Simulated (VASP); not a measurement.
**Sb2Se3 (Antimonselite) with LDA: from relaxation to properties**

Aim: relax Sb2Se3 (Antimonselite) with LDA, compute its properties on that cell and hold them against experiment. The steps: full relaxation (LDA), second relaxation, density, ELF and potential (LDA), bands along the symmetry lines (LDA), density of states (LDA), optical spectrum (LDA) and band structure (TB-mBJ). The start is a cell from a database of measured crystal structures.

Calculated with VASP 6.6.1; LDA; plane waves and PAW (Sb, Se), in the first sound run; inputs show where later runs differ.

**What experiment says.**

For Sb2Se3, orthorhombic (single crystal; values given with literature citations), “Excitonic and electronic transitions in Me–Sb2Se3 structures” (2020, pmc:7372245) quotes earlier work: lattice constant a (a, Pnma setting) 11.6901 Å [Value carries literature citations although described as XRD result; measurement …]; lattice constant c (c, Pnma setting) 11.4894 Å [Value carries literature citations although described as XRD result; measurement …].

This is a report of a sequence of runs, with most program output left out.

### Step 1. The starting structure

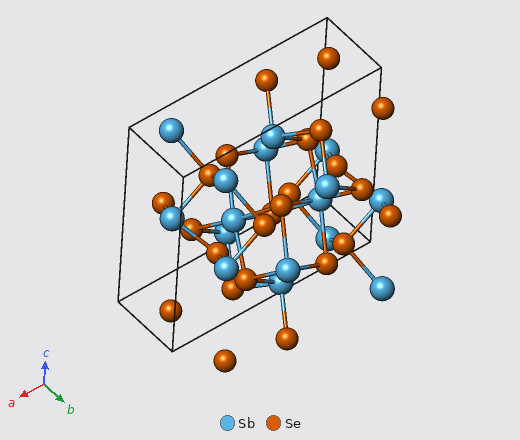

The starting structure, seen from a free direction (antimony blue, selenium orange). 1×2×1 cells are drawn. Bonds to atoms that aren't drawn are left out.

### Step 2. Full relaxation (LDA)

Properties are meant for the cell that this level of theory prefers, so cell and atoms are relaxed first (ISIF = 3) until forces and stress are small; EDIFFG sets the threshold. LDA, the lowest rung, knows the local density alone.

The input, INCAR:

```
SYSTEM = Sb2Se3
PREC = Accurate
ENCUT = 400
EDIFF = 1E-06
NELM = 100
ISMEAR = 0
SIGMA = 0.05
LREAL = .FALSE.
ALGO = Normal
GGA = CA
NBANDS = 76
LORBIT = 11
LWAVE = .FALSE.
LCHARG = .FALSE.
KPAR = 2
NCORE = 4
IBRION = 2
NSW = 60
ISIF = 3
EDIFFG = -0.01
```

The input, POSCAR:

```
Sb2Se3
1.0
   11.7940000000      0.0000000000      0.0000000000
    0.0000000000      3.9860000000      0.0000000000
    0.0000000000      0.0000000000     11.6480000000
Sb Se
8 12
Direct
    0.5304000000      0.2500000000      0.1721000000
    0.9696000000      0.7500000000      0.6721000000
    0.0304000000      0.2500000000      0.3279000000
    0.4696000000      0.7500000000      0.8279000000
    0.6475000000      0.7500000000      0.4604000000
    0.8525000000      0.2500000000      0.9604000000
    0.1475000000      0.7500000000      0.0396000000
    0.3525000000      0.2500000000      0.5396000000
    0.6289000000      0.7500000000      0.0553000000
    0.8711000000      0.2500000000      0.5553000000
    0.1289000000      0.7500000000      0.4447000000
    0.3711000000      0.2500000000      0.9447000000
    0.7141000000      0.2500000000      0.3051000000
    0.7859000000      0.7500000000      0.8051000000
    0.2141000000      0.2500000000      0.1949000000
    0.2859000000      0.7500000000      0.6949000000
    0.4464000000      0.7500000000      0.3713000000
    0.0536000000      0.2500000000      0.8713000000
    0.9464000000      0.7500000000      0.1287000000
    0.5536000000      0.2500000000      0.6287000000
```

The input, KPOINTS:

```
Automatic mesh
0
Gamma
2 6 2
0 0 0
```

The projector-augmented-wave data sets are Sb and Se (LDA family, release 64).

Launch:

```
mpirun -np 8 vasp_std
```

Elapsed: 8.4 min, on 8 MPI ranks of Intel Xeon 6975P-C (Granite Rapids), shared host; peak memory 2.1 GiB.

The gap is read on the k-mesh alone, so it is an upper bound where the band edges lie off the mesh. The run keeps the 8 symmetry operations of its start, so it cannot find a distortion of lower symmetry.

Step by step (22 of 26):

| step | energy less that of the first step (eV) | largest force (eV/Å) | pressure (GPa) | volume (Å³) |
| --- | --- | --- | --- | --- |
| 1 | 0.0000 | 0.1866 | -1.65 | 547.58 |
| 2 | -0.1121 | 0.4465 | 0.78 | 525.47 |
| 3 | -0.1169 | 0.4026 | 0.34 | 529.06 |
| 5 | -0.2184 | 0.2185 | -0.01 | 520.68 |
| 6 | -0.2502 | 0.1289 | -0.14 | 519.00 |
| 7 | -0.2557 | 0.1592 | -0.21 | 517.95 |
| 8 | -0.2693 | 0.0965 | 0.20 | 513.96 |
| 9 | -0.2699 | 0.1030 | 0.31 | 512.96 |
| 11 | -0.2756 | 0.0744 | -0.04 | 514.44 |
| 12 | -0.2785 | 0.0484 | -0.04 | 514.24 |
| 13 | -0.2808 | 0.0675 | -0.03 | 513.79 |
| 14 | -0.2828 | 0.0511 | 0.05 | 512.94 |
| 15 | -0.2833 | 0.0422 | 0.14 | 512.13 |
| 16 | -0.2844 | 0.0337 | -0.06 | 513.15 |
| 18 | -0.2851 | 0.0343 | -0.02 | 512.73 |
| 19 | -0.2854 | 0.0406 | 0.02 | 512.26 |
| 20 | -0.2860 | 0.0260 | 0.00 | 512.21 |
| 21 | -0.2864 | 0.0266 | -0.04 | 512.10 |
| 22 | -0.2866 | 0.0181 | 0.05 | 511.43 |
| 24 | -0.2869 | 0.0160 | 0.03 | 511.65 |
| 25 | -0.2870 | 0.0146 | 0.00 | 511.83 |
| 26 | -0.2871 | 0.0085 | 0.00 | 511.85 |

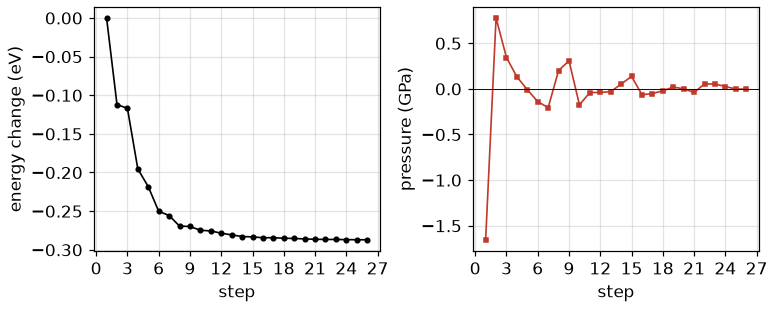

Energy and pressure along the relaxation.

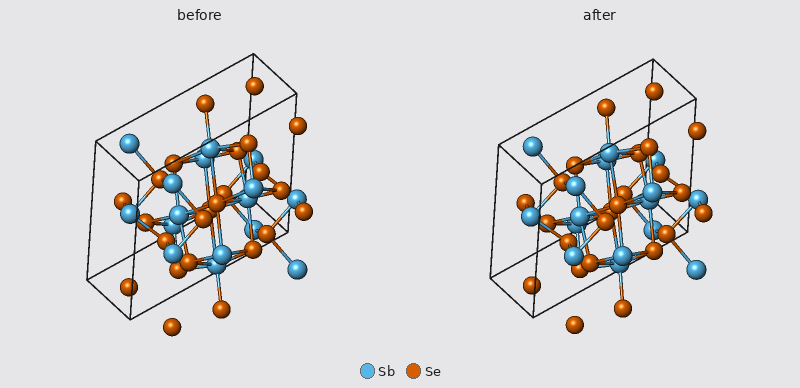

Before and after, at one scale. Bonds to atoms that aren't drawn are left out.

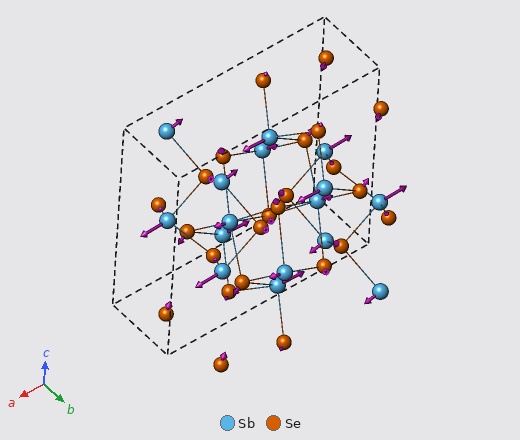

Displacements in the relaxation, exaggerated, measured against the changing cell; the longest in the cell stands for 0.13 Å. Bonds to atoms that aren't drawn are left out. 1×2×1 cells are drawn.

| conventional cell, symmetrised | before | after | change |
| --- | --- | --- | --- |
| a (Å) | 11.794 | 11.552 | -2.1 % |
| b (Å) | 3.986 | 3.958 | -0.7 % |
| c (Å) | 11.648 | 11.195 | -3.9 % |
| volume (Å³/atom) | 27.38 | 25.59 | -6.5 % |

The atoms that moved most (Å, as changes of fractional coordinates times the final cell):

| atom | dx | dy | dz | length |
| --- | --- | --- | --- | --- |
| Sb3 | -0.134 | 0.000 | 0.007 | 0.134 |
| Sb4 | 0.134 | 0.000 | 0.007 | 0.134 |
| Sb1 | -0.134 | 0.000 | -0.007 | 0.134 |
| Sb2 | 0.134 | 0.000 | -0.007 | 0.134 |
| Sb5 | 0.067 | 0.000 | 0.017 | 0.069 |
| Sb7 | 0.067 | 0.000 | -0.017 | 0.069 |
| Sb6 | -0.067 | 0.000 | 0.017 | 0.069 |
| Sb8 | -0.067 | 0.000 | -0.017 | 0.069 |

The relaxed structure:

```cif
data_structure
_symmetry_space_group_name_H-M 'P 1'
_symmetry_Int_Tables_number 1
_cell_length_a 11.5515
_cell_length_b 3.9580
_cell_length_c 11.1951
_cell_angle_alpha 90.000
_cell_angle_beta 90.000
_cell_angle_gamma 90.000
_cell_volume 511.85
loop_
_atom_site_label
_atom_site_type_symbol
_atom_site_fract_x
_atom_site_fract_y
_atom_site_fract_z
_atom_site_occupancy
Sb1 Sb 0.51882 0.25000 0.17150 1
Sb2 Sb 0.98118 0.75000 0.67150 1
Sb3 Sb 0.01882 0.25000 0.32850 1
Sb4 Sb 0.48118 0.75000 0.82850 1
Sb5 Sb 0.65327 0.75000 0.46196 1
Sb6 Sb 0.84673 0.25000 0.96196 1
Sb7 Sb 0.15327 0.75000 0.03804 1
Sb8 Sb 0.34673 0.25000 0.53804 1
Se9 Se 0.62962 0.75000 0.05335 1
Se10 Se 0.87038 0.25000 0.55335 1
Se11 Se 0.12962 0.75000 0.44665 1
Se12 Se 0.37038 0.25000 0.94665 1
Se13 Se 0.71691 0.25000 0.30180 1
Se14 Se 0.78309 0.75000 0.80180 1
Se15 Se 0.21691 0.25000 0.19820 1
Se16 Se 0.28309 0.75000 0.69820 1
Se17 Se 0.44523 0.75000 0.36705 1
Se18 Se 0.05477 0.25000 0.86705 1
Se19 Se 0.94523 0.75000 0.13295 1
Se20 Se 0.55477 0.25000 0.63295 1
```

This step gave:

* electrons: 112
* bands: 76
* irreducible k-points: 16
* symmetry operations: 8
* free energy (TOTEN): -93.3889 eV
* Fermi energy: 5.513 eV
* pressure: -0.004057 GPa
* metallic: no
* valence top at k: 0.5, 0, 0
* conduction bottom at k: 0, 0, 0
* least direct gap at k: 0, 0, 0
* SCF cycles over all ionic steps: 171
* gap on the k-mesh: 0.8841 eV
* least direct gap on the k-mesh: 0.9651 eV

It ends with a largest force of 0.008 eV/Å and a pressure of 0.00 GPa. The volume lies -6.5 % from that of the database's start, which holds the thermal and zero-point expansion of its experiment. LDA is known to overbind.

### Step 3. Second relaxation

The basis stayed that of the start cell while the cell moved. A rerun from the cell reached resets it; the error of the finite cutoff stays.

INCAR is that of step 2.

The input, POSCAR:

```
Sb2Se3
1.0
   11.5515125344      0.0000000000      0.0000000000
    0.0000000000      3.9579715631      0.0000000000
    0.0000000000      0.0000000000     11.1951078530
Sb Se
8 12
Direct
    0.5188205655      0.2500000000      0.1714973226
    0.9811794345      0.7500000000      0.6714973226
    0.0188205655      0.2500000000      0.3285026774
    0.4811794345      0.7500000000      0.8285026774
    0.6532748097      0.7500000000      0.4619613604
    0.8467251903      0.2500000000      0.9619613604
    0.1532748097      0.7500000000      0.0380386396
    0.3467251903      0.2500000000      0.5380386396
    0.6296203573      0.7500000000      0.0533504996
    0.8703796427      0.2500000000      0.5533504996
    0.1296203573      0.7500000000      0.4466495004
    0.3703796427      0.2500000000      0.9466495004
    0.7169088604      0.2500000000      0.3018035422
    0.7830911396      0.7500000000      0.8018035422
    0.2169088604      0.2500000000      0.1981964578
    0.2830911396      0.7500000000      0.6981964578
    0.4452285655      0.7500000000      0.3670532708
    0.0547714345      0.2500000000      0.8670532708
    0.9452285655      0.7500000000      0.1329467292
    0.5547714345      0.2500000000      0.6329467292
```

KPOINTS is that of step 2.

Launch:

```
mpirun -np 8 vasp_std
```

Elapsed: 31 s, on 8 MPI ranks; peak memory 2 GiB; 3.8 min of CPU time.

Little changed from the start: no atom moved by 0.005 Å and no cell edge by 0.1 %.

Numbers from this step:

```
free energy (TOTEN)             : -93.3831 eV
Fermi energy                    : 5.521 eV
pressure                        : -0.008093 GPa
SCF cycles over all ionic steps : 14
```

It ends with a largest force of 0.008 eV/Å and a pressure of -0.01 GPa. The volume moved by under 0.01 %: the run met its threshold at the first step.

### Step 4. Density, ELF and potential (LDA)

A single point on the relaxed cell gives a clean self-consistent state, with density, ELF and potential written out.

Edit INCAR of step 3 so:

```diff
@@ -13,8 +13,6 @@
 LWAVE = .FALSE.
-LCHARG = .FALSE.
-KPAR = 2
+LCHARG = .TRUE.
 NCORE = 4
-IBRION = 2
-NSW = 60
-ISIF = 3
-EDIFFG = -0.01
+ISIF = 2
+LELF = .TRUE.
+LVHAR = .TRUE.
```

POSCAR is that of step 3.

KPOINTS is that of step 3.

Launch:

```
mpirun -np 8 vasp_std
```

It took 34 s on 8 MPI ranks; peak memory 1.4 GiB.

Numbers from this step:

```yaml
scf_cycles: 14
```

Valence electrons inside each PAW sphere by angular momentum. Sphere charges, by row:

| atom | s (e) | p (e) | d (e) | tot (e) |
| --- | --- | --- | --- | --- |
| Sb1 | 1.306 | 0.948 | 0.069 | 2.323 |
| Sb2 | 1.306 | 0.948 | 0.069 | 2.323 |
| Sb3 | 1.306 | 0.948 | 0.069 | 2.323 |
| Sb4 | 1.306 | 0.948 | 0.069 | 2.323 |
| Sb5 | 1.3 | 0.958 | 0.068 | 2.326 |
| Sb6 | 1.3 | 0.958 | 0.068 | 2.326 |
| Sb7 | 1.3 | 0.958 | 0.068 | 2.326 |
| Sb8 | 1.3 | 0.958 | 0.068 | 2.326 |
| Se9 | 1.49 | 2.29 | 0.031 | 3.811 |
| Se10 | 1.49 | 2.29 | 0.031 | 3.811 |
| Se11 | 1.49 | 2.29 | 0.031 | 3.811 |
| Se12 | 1.49 | 2.29 | 0.031 | 3.811 |
| Se13 | 1.494 | 2.279 | 0.033 | 3.805 |
| Se14 | 1.494 | 2.279 | 0.033 | 3.805 |
| Se15 | 1.494 | 2.279 | 0.033 | 3.805 |
| Se16 | 1.494 | 2.279 | 0.033 | 3.805 |
| Se17 | 1.49 | 2.289 | 0.032 | 3.811 |
| Se18 | 1.49 | 2.289 | 0.032 | 3.811 |
| Se19 | 1.49 | 2.289 | 0.032 | 3.811 |
| Se20 | 1.49 | 2.289 | 0.032 | 3.811 |

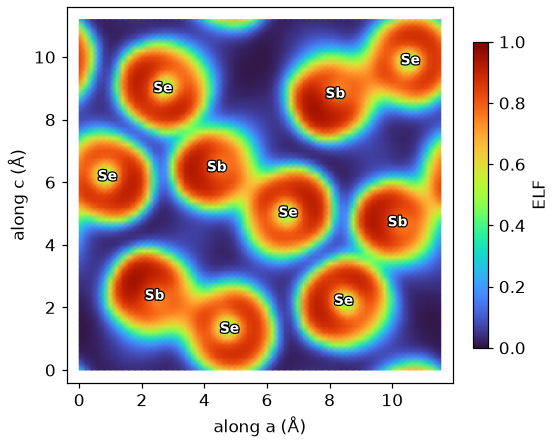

ELF in the ac plane at fractional y = 0.250, with atoms of Sb and Se within 0.2 Å of it. It is the smooth field of the valence electrons, not physical close to the nuclei. The map starts off the cell's origin, so that atoms lie inside it.

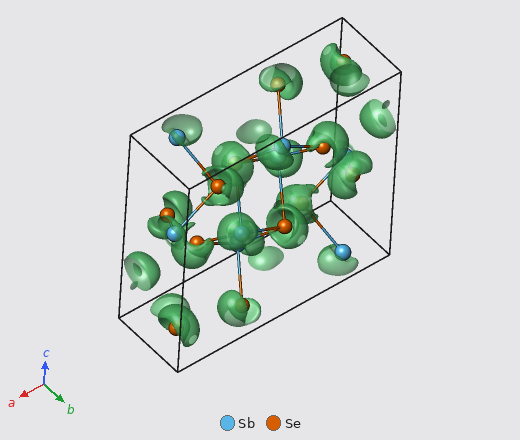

Surface of ELF = 0.85. Bonds to atoms that aren't drawn are left out.

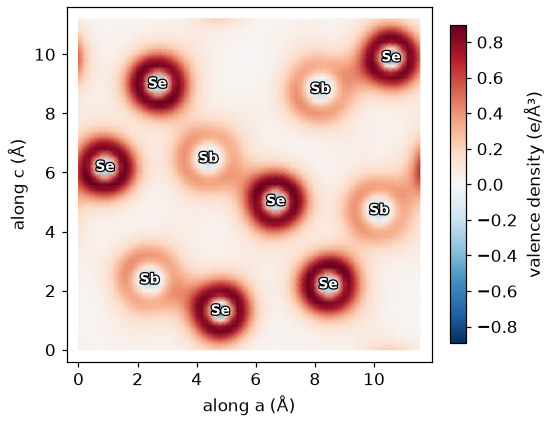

Valence density in the ac plane at fractional y = 0.250, with atoms of Sb and Se within 0.2 Å of it. It is the smooth field of the valence electrons, not physical close to the nuclei. The map starts off the cell's origin, so that atoms lie inside it.

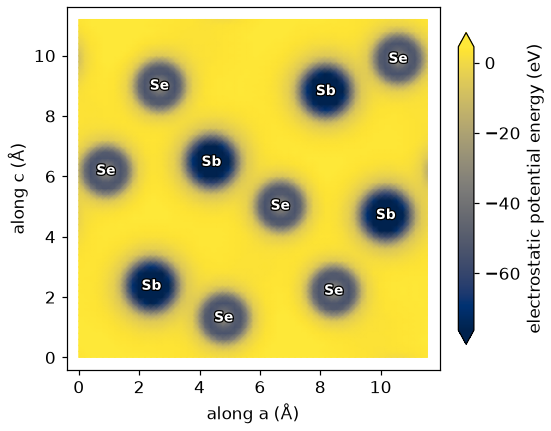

Electrostatic potential energy in the ac plane at fractional y = 0.250, with atoms of Sb and Se within 0.2 Å of it. With pseudopotentials it is smooth inside the atoms' cores, unlike the true potential. The map starts off the cell's origin, so that atoms lie inside it.

In this run the pressure is -0.01 GPa, small enough to go on.

### Step 5. Bands along the symmetry lines (LDA)

Levels along the symmetry lines show where the bands peak and cross; KPOINTS_OPT computes them in the converged potential.

The input, INCAR:

```
SYSTEM = Sb2Se3
PREC = Accurate
ENCUT = 400
EDIFF = 1E-06
NELM = 100
ISMEAR = 0
SIGMA = 0.05
LREAL = .FALSE.
ALGO = Normal
GGA = CA
NBANDS = 100
LORBIT = 11
LWAVE = .FALSE.
LCHARG = .FALSE.
KPAR = 2
NCORE = 4
```

POSCAR is that of step 4.

KPOINTS is that of step 4.

The input, KPOINTS_OPT:

```
Line mode
12
Line-mode
Reciprocal
  0.00000000   0.00000000   0.00000000 GAMMA
  0.00000000   0.50000000   0.00000000 X

  0.00000000   0.50000000   0.00000000 X
  0.00000000   0.50000000   0.50000000 S

  0.00000000   0.50000000   0.50000000 S
  0.00000000   0.00000000   0.50000000 Y

  0.00000000   0.00000000   0.50000000 Y
  0.00000000   0.00000000   0.00000000 GAMMA

  0.00000000   0.00000000   0.00000000 GAMMA
  0.50000000   0.00000000   0.00000000 Z

  0.50000000   0.00000000   0.00000000 Z
  0.50000000   0.50000000   0.00000000 U

  0.50000000   0.50000000   0.00000000 U
  0.50000000   0.50000000   0.50000000 R

  0.50000000   0.50000000   0.50000000 R
  0.50000000   0.00000000   0.50000000 T

  0.50000000   0.00000000   0.50000000 T
  0.50000000   0.00000000   0.00000000 Z

  0.00000000   0.00000000   0.50000000 Y
  0.50000000   0.00000000   0.50000000 T

  0.50000000   0.50000000   0.00000000 U
  0.00000000   0.50000000   0.00000000 X

  0.00000000   0.50000000   0.50000000 S
  0.50000000   0.50000000   0.50000000 R
```

Launch:

```
mpirun -np 8 vasp_std
```

The job ended after 4.5 min (8 MPI ranks; peak memory 3.2 GiB).

Spin-orbit coupling is off here; with elements this heavy it splits and shifts levels by tenths of an eV or more.

Numbers from this step:

- SCF cycles: 13
- bands: 100
- Fermi energy: 5.488 eV
- pressure: -0.007474 GPa
- least gap on mesh and path: 0.7061 eV
- least direct gap on mesh and path: 0.7462 eV
- valence top at k: 0, 0, 0.1818
- conduction bottom at k: 0, 0.1364, 0
- least direct gap at k: 0, 0, 0.1818

Electronic bands along the path, in eV, zero at the valence-band top; v1 is the highest filled band, c1 the lowest empty one:

| point | v4 | v3 | v2 | v1 | c1 | c2 | c3 | c4 |
| --- | --- | --- | --- | --- | --- | --- | --- | --- |
| Γ | -0.57 | -0.25 | -0.20 | -0.17 | 0.79 | 1.06 | 1.12 | 1.38 |
| X | -0.80 | -0.80 | -0.28 | -0.28 | 1.24 | 1.24 | 1.58 | 1.58 |
| S | -0.88 | -0.88 | -0.70 | -0.70 | 1.16 | 1.16 | 1.45 | 1.45 |
| Y | -0.43 | -0.43 | -0.30 | -0.30 | 0.82 | 0.82 | 1.50 | 1.50 |
| Γ | -0.57 | -0.25 | -0.20 | -0.17 | 0.79 | 1.06 | 1.12 | 1.38 |
| Z | -0.36 | -0.36 | -0.09 | -0.09 | 0.94 | 0.94 | 1.12 | 1.12 |
| U | -0.49 | -0.49 | -0.49 | -0.49 | 1.64 | 1.64 | 1.64 | 1.64 |
| R | -1.02 | -1.02 | -1.02 | -1.02 | 1.41 | 1.41 | 1.41 | 1.41 |
| T | -0.54 | -0.54 | -0.44 | -0.44 | 0.83 | 0.83 | 1.59 | 1.59 |
| Z | -0.36 | -0.36 | -0.09 | -0.09 | 0.94 | 0.94 | 1.12 | 1.12 |
| jump to Y | -0.43 | -0.43 | -0.30 | -0.30 | 0.82 | 0.82 | 1.50 | 1.50 |
| T | -0.54 | -0.54 | -0.44 | -0.44 | 0.83 | 0.83 | 1.59 | 1.59 |
| jump to U | -0.49 | -0.49 | -0.49 | -0.49 | 1.64 | 1.64 | 1.64 | 1.64 |
| X | -0.80 | -0.80 | -0.28 | -0.28 | 1.24 | 1.24 | 1.58 | 1.58 |
| jump to S | -0.88 | -0.88 | -0.70 | -0.70 | 1.16 | 1.16 | 1.45 | 1.45 |
| R | -1.02 | -1.02 | -1.02 | -1.02 | 1.41 | 1.41 | 1.41 | 1.41 |

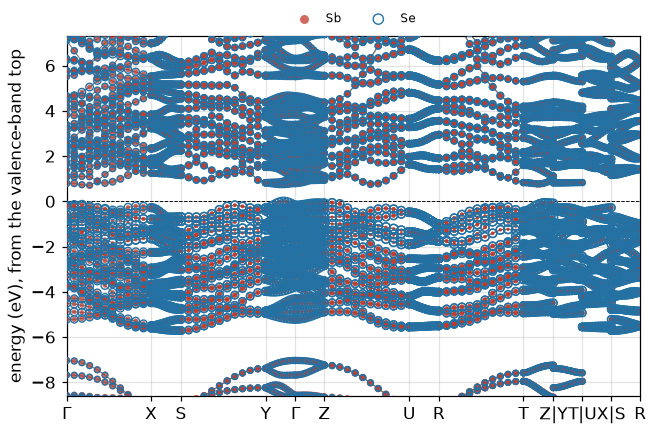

Electronic bands along the path; dots are coloured as in the legend, and their area grows with the weight.

The path lowers the gap by 0.18 eV against the mesh alone, so a band edge lies off the mesh.

(Continued in part 2 of 2.)

[Lines on the potential files, build, host, timing and source positions are cut from VASP's logs without a mark.]

[Logs are printed without paths, hosts, clocks, repeated set-up lines and the standing remarks that a program may print on its own settings, such as how far it seeks lower states.]

[Hosts, paths, dates, database ids (printed as entryN), source tags and the programs' standing remarks are cut or masked in the printed files.]

[A measured line is paired with the nearest computed mode of its activity, which favours agreement.]

[In band tables of VASP the shares of atoms and orbitals are scaled to a sum of 1 inside the atoms' spheres.]
